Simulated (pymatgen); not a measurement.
# What a change of the lattice constants does to the lines of K₂LiAlF₆

K₂LiAlF₆, cubic, space group Fm3̄m (No. 225), a = 7.842 Å. Kinematic patterns for X-rays of 0.1173 Å, computed for this cell and for copies with all axes scaled by −2.0 % and +2.0 %.

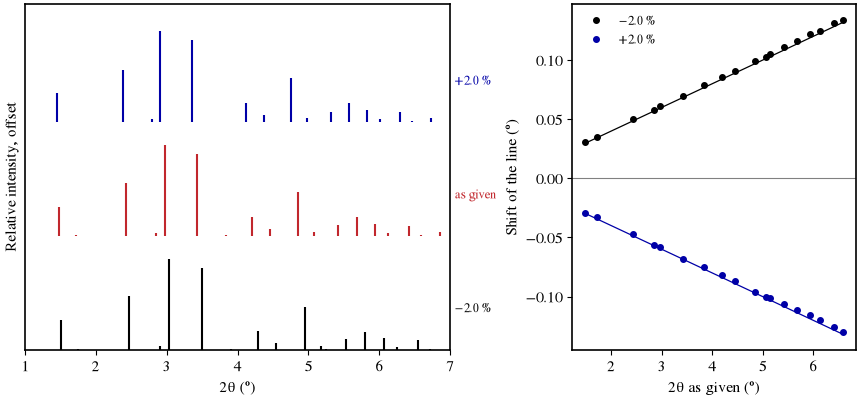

When every axis shrinks by 2.0 %, (111) at 1.48° moves by 0.03° and (553) at 6.59° by 0.13°. Differentiating Bragg's law gives Δ(2θ) = −2 tan θ · Δd/d (the curves on the right), so the same strain shifts lines at high angles most. That's why lattice constants are best taken from them.

What the underlying runs cost (pymatgen, X-ray powder pattern, K2LiAlF6): 3 runs, 2.1 s each, on 1 thread of Arm Neoverse N1, shared host.
